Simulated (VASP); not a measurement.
# ZnPbN2: energy above the fitted minimum against volume, fitted and tested on a withheld row

System: ZnPbN2, 1 Pb, 1 Zn and 2 N in the cell, space group P-4m2. It takes the structure of a Materials Project entry for ZnGeAs2 (space group 115 there), with some of its atoms replaced by other elements, volume scaled by an estimate. From the study “A VASP study of ZnPbN2 (RPBE): structure first, properties next”.

Method: Birch-Murnaghan fit, RPBE; plane waves and PAW; invented cell (VASP 6.6.1). All values are for a static lattice at zero temperature.

The table, with one value held back:

| volume (Å³/atom) | energy above the fitted minimum (eV/atom) |
| --- | --- |
| 14.678 | 0.02101 |
| 14.991 | 0.00917 |
| 15.303 | ? |
| 15.615 | 0.00001 |
| 15.927 | 0.00164 |
| 16.24 | 0.00682 |
| 16.552 | 0.01515 |

**Question.** Fit the rows given and predict the energy above the fitted minimum at volume = 15.303 Å³/atom.

**Law.** Energy against volume follows the Birch–Murnaghan form, which is a polynomial in the Eulerian strain: third order, a cubic in t = (V/15.615)^(−2/3) − 1. In symbols, E = c0 + c1 t + c2 t² + c3 t³, with energy above the fitted minimum in eV/atom.

**Fit.** Least squares on 6 rows gives c0 = 1.5199e-5, c1 = 0.021679, c2 = 11.1489 and c3 = 4.09475.

| volume (Å³/atom) | t | computed | fit | computed − fit |
| --- | --- | --- | --- | --- |
| 14.678 | 0.042118 | 0.02101 | 0.021011 | -0.000001 |
| 14.991 | 0.027561 | 0.00917 | 0.009167 | 0.000003 |
| 15.615 | 0 | 0.00001 | 0.000015 | -0.000005 |
| 15.927 | -0.013103 | 0.00164 | 0.001636 | 0.000004 |
| 16.24 | -0.025824 | 0.00682 | 0.006820 | 0.000000 |
| 16.552 | -0.038105 | 0.01515 | 0.015151 | -0.000001 |

The slope vanishes at t = -9.73e-4, so the minimum lies at V = 15.615 × (1 + t)^(−3/2) = 15.64 Å³/atom. There B = V d²E/dV² = (4/9)(1 + t)² (d²E/dt²) / V = 101 GPa.

**Prediction.** At volume = 15.303 Å³/atom, t = 0.013546, so the law predicts 0.002365 eV/atom. The computed value is 0.00236 eV/atom, within one unit of its last digit of the prediction. The row lies between fitted rows, so this is an interpolation. The miss is of the size of the rounding of the printed values.

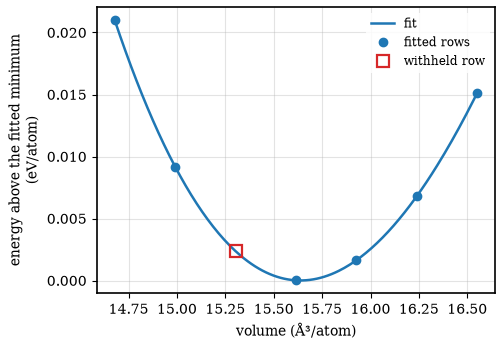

The rows, the fitted law and the withheld row.

Wall times in the study that this comes from, which may hold more runs than are used here (VASP, ZnPbN2, 4 atoms, cutoff 520 eV), all on 2 MPI ranks of AMD EPYC 7R43 (Zen 3), shared host:

| run | level | k-mesh | runs | wall time |
| --- | --- | --- | --- | --- |
| cell relaxation | RPBE | 4×4×3 | 1 | 59 s |
| cell relaxation | RPBE | 6×6×5 | 1 | 77 s |
| SCF | RPBE | 6×6×5 | 8 | 23 to 32 s each |
| SCF and bands | RPBE | 6×6×5 | 1 | 1.8 min |
| SCF and DOS | RPBE | 9×9×7 | 1 | 67 s |
| SCF and bands | RPBE, spin-orbit | 5×5×4 | 1 | 6.9 min |

[Hosts, paths, dates, database ids (printed as entryN), source tags and the programs' standing remarks are cut or masked in the printed files.]

[A measured line is paired with the nearest computed mode of its activity, which favours agreement.]

[In band tables of VASP the shares of atoms and orbitals are scaled to a sum of 1 inside the atoms' spheres.]
